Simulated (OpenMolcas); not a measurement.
Multiconfigurational calculation, with input and output: Be

Be. Computed at this level: state-averaged SS-RASPT2, IPEA shift 0.6, imaginary shift 0.1 hartree, closed shells 1s correlated, active space 2 electrons in the shells 2s 2p 3d; RAS3 3d with at most 2 electrons, basis ANO-R2, X2C scalar Hamiltonian, spin-orbit coupling by RASSI with atomic mean-field integrals (OpenMolcas).

### Input
```
&GATEWAY
Coord
1

Be 0.0 0.0 0.0
Basis=ANO-R2
Group=XYZ
NoMove
AngMom=0.0 0.0 0.0
AMFI
&SEWARD
&RASSCF
FileOrb=start.orb
Symmetry=1
Spin=3
nActEl=2 0 0
Inactive=1 0
Ras2=1 3
CIRoot=3 3 1
SDav=3
CIMx=300
Iter=120 100
PrWF=0.3
OrbListing=Nothing
MaxOrb=0
Atom
>>> COPY $Project.JobIph JOBPRE
&RASSCF
FileOrb=start.orb
Symmetry=1
Spin=1
nActEl=2 0 2
Inactive=1 0
Ras2=1 3
Ras3=5 0
CIRoot=1 1 1
SDav=27
CIMx=300
Iter=120 100
PrWF=0.3
OrbListing=Nothing
MaxOrb=0
Thrs=2.0e-7 1.0e-1 5.0e-4
Atom
>>> COPY $Project.JobIph JOB001
&RASSCF
FileOrb=start.orb
Symmetry=2
Spin=1
nActEl=2 0 2
Inactive=1 0
Ras2=1 3
Ras3=5 0
CIRoot=3 3 1
SDav=18
CIMx=300
Iter=120 100
PrWF=0.3
OrbListing=Nothing
MaxOrb=0
Thrs=2.0e-7 1.0e-1 5.0e-4
Atom
>>> COPY $Project.JobIph JOB002
&RASSCF
FileOrb=start.orb
Symmetry=2
Spin=3
nActEl=2 0 2
Inactive=1 0
Ras2=1 3
Ras3=5 0
CIRoot=15 15 1
SDav=18
CIMx=300
Iter=120 100
PrWF=0.3
OrbListing=Nothing
MaxOrb=0
Thrs=2.0e-7 1.0e-1 5.0e-4
Atom
CIOnly
>>> COPY $Project.JobIph JOB003
&RASSI
NrOfJobIphs=3 1 3 3
1
1 2 3
1 2 3
IphNames
JOB001
JOB002
JOB003
EJob
SpinOrbit
DIPRint=1.0
SOCoupling=1000.0
Subsets=2
MEES
Property=10
'ANGMOM' 1 'ANGMOM' 2 'ANGMOM' 3 'MLTPL  1' 1 'MLTPL  1' 2 'MLTPL  1' 3
'AMFI' 1 'AMFI' 2 'AMFI' 3 'MLTPL  2' 6
SOProperty=3
'ANGMOM' 1 'ANGMOM' 2 'ANGMOM' 3
>>> COPY JOB001 $Project.JobIph
&CASPT2
Multistate=1 1
Frozen=0 0
IPEA=0.6
Imaginary=0.1
MaxIter=60
WThr=0.0 0.3 0.05
PrWF=0.5
NoMix
>>> COPY JOB002 $Project.JobIph
&CASPT2
Multistate=3 1 2 3
NoMult
Frozen=0 0
IPEA=0.6
Imaginary=0.1
MaxIter=60
WThr=0.0 0.3 0.05
PrWF=0.5
NoMix
>>> COPY JOB003 $Project.JobIph
&CASPT2
Multistate=3 1 2 3
NoMult
Frozen=0 0
IPEA=0.6
Imaginary=0.1
MaxIter=60
WThr=0.0 0.3 0.05
PrWF=0.5
NoMix
```

The file start.orb holds starting orbitals from an earlier step. A driver script formed the levels outside the program, from RASSI's spin-orbit matrix and the CASPT2 energies (for multi-state variants, the effective Hamiltonian), averaged over the components of each term or state. The log and the time are those of the CASPT2 step.

Run as:
```bash
OMP_NUM_THREADS=1 MOLCAS_MEM=2252 MOLCAS_PROJECT=a pymolcas a.inp > a.log  # once for each step of the input, in one work folder
```

### The program's output (extracts)
```
--- CASPT2 ---
Orbital specifications:
      -----------------------

      Symmetry species                           1   2
                                                ag  au
      Frozen orbitals                            0   0
      Inactive orbitals                          1   0
      Active orbitals                            6   3
      Secondary orbitals                         2   6
      Deleted orbitals                           0   0
      Number of basis functions                  9   9
Type of calculation                        SS-CASPT2
      Fock operator                              state-specific
      IPEA shift                                 0.60
      Real shift                                 0.00
      Imaginary shift                            0.10
      The input orbitals will be transformed to quasi-canonical
Reference energy:         -14.6187606738
      E2 (Non-variational):      -0.0341335190
      Shift correction:          -0.0000077893
      E2 (Variational):          -0.0341413083
      Total energy:             -14.6529019821
      Residual norm:              0.0000001167
      Reference weight:           0.99768
      Contributions to the CASPT2 correlation energy
      Active & Virtual Only:         -0.0010109495
      One Inactive Excited:          -0.0025800886
      Two Inactive Excited:          -0.0305424808
::    CASPT2 Root  1     Total energy:    -14.65290198
--- CASPT2 ---
Orbital specifications:
      -----------------------

      Symmetry species                           1   2
                                                ag  au
      Frozen orbitals                            0   0
      Inactive orbitals                          1   0
      Active orbitals                            6   3
      Secondary orbitals                         2   6
      Deleted orbitals                           0   0
      Number of basis functions                  9   9
Type of calculation                        SS-CASPT2
      Fock operator                              state-specific
      IPEA shift                                 0.60
      Real shift                                 0.00
      Imaginary shift                            0.10
      The input orbitals will be transformed to quasi-canonical
Reference energy:         -14.4033747398
      E2 (Non-variational):      -0.0384566817
      Shift correction:          -0.0000403458
      E2 (Variational):          -0.0384970275
      Total energy:             -14.4418717673
      Residual norm:              0.0000000288
      Reference weight:           0.99431
      Contributions to the CASPT2 correlation energy
      Active & Virtual Only:         -0.0045588482
      One Inactive Excited:          -0.0030391864
      Two Inactive Excited:          -0.0308586471
Reference energy:         -14.4033747398
      E2 (Non-variational):      -0.0384566724
      Shift correction:          -0.0000403456
      E2 (Variational):          -0.0384970180
      Total energy:             -14.4418717578
      Residual norm:              0.0000000288
      Reference weight:           0.99431
      Contributions to the CASPT2 correlation energy
      Active & Virtual Only:         -0.0045588435
      One Inactive Excited:          -0.0030391818
      Two Inactive Excited:          -0.0308586471
::    CASPT2 Root  1     Total energy:    -14.44187177
::    CASPT2 Root  2     Total energy:    -14.44187176
::    CASPT2 Root  3     Total energy:    -14.44187177
--- CASPT2 ---
Orbital specifications:
      -----------------------

      Symmetry species                           1   2
                                                ag  au
      Frozen orbitals                            0   0
      Inactive orbitals                          1   0
      Active orbitals                            6   3
      Secondary orbitals                         2   6
      Deleted orbitals                           0   0
      Number of basis functions                  9   9
Type of calculation                        SS-CASPT2
      Fock operator                              state-specific
      IPEA shift                                 0.60
      Real shift                                 0.00
      Imaginary shift                            0.10
      The input orbitals will be transformed to quasi-canonical
Reference energy:         -14.5135966207
      E2 (Non-variational):      -0.0362820742
      Shift correction:          -0.0000741583
      E2 (Variational):          -0.0363562325
      Total energy:             -14.5499528532
      Residual norm:              0.0000000161
      Reference weight:           0.99398
      Contributions to the CASPT2 correlation energy
      Active & Virtual Only:         -0.0031508551
      One Inactive Excited:          -0.0023074020
      Two Inactive Excited:          -0.0308238172
Reference energy:         -14.5135966207
      E2 (Non-variational):      -0.0362820316
      Shift correction:          -0.0000741587
      E2 (Variational):          -0.0363561903
      Total energy:             -14.5499528110
      Residual norm:              0.0000000161
      Reference weight:           0.99398
      Contributions to the CASPT2 correlation energy
      Active & Virtual Only:         -0.0031508605
      One Inactive Excited:          -0.0023073539
      Two Inactive Excited:          -0.0308238172
::    CASPT2 Root  1     Total energy:    -14.54995285
::    CASPT2 Root  2     Total energy:    -14.54995281
::    CASPT2 Root  3     Total energy:    -14.54995281
```

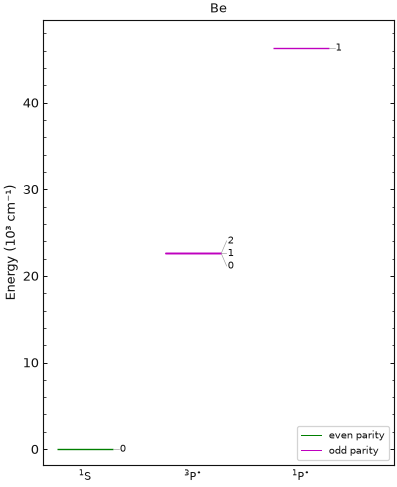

Level diagram of Be I (neutral beryllium). The lowest level is 2s² ¹S₀. The first excited level, 2s 2p ³P°₀, lies at 22,600 cm⁻¹. It is also the lowest level of opposite parity. The leading LS term holds 100 % of a level on average.

| Configuration | Level | E (cm⁻¹) |
| --- | --- | --- |
| 2s² | ¹S₀ | 0 |
| 2s 2p | ³P°₀ | 22,590 |
| 2s 2p | ³P°₁ | 22,590 |
| 2s 2p | ³P°₂ | 22,600 |
| 2s 2p | ¹P°₁ | 46,320 |

### Key numbers

- outcome: converged
- lowest level: 2s² ¹S₀
- first excited level: 2s 2p ³P°₀, 22,593 cm⁻¹ (measured: 21,978)
- energy of the lowest spin-free term: −14.65290 hartree
- energy of the lowest spin-orbit level: −14.65290 hartree
- CASPT2 correlation energy: −0.0341 hartree
- largest spread among components of a term: 0.0 cm⁻¹
- lowest reference weight: 0.994
- hardware: 1 thread of Arm Neoverse V1, 24 GiB of memory available, shared host
- wall time: 2.1 s

### Remarks

To bear in mind: extra active shells serve correlation only, their own levels not computed; only configurations of the active space are included.
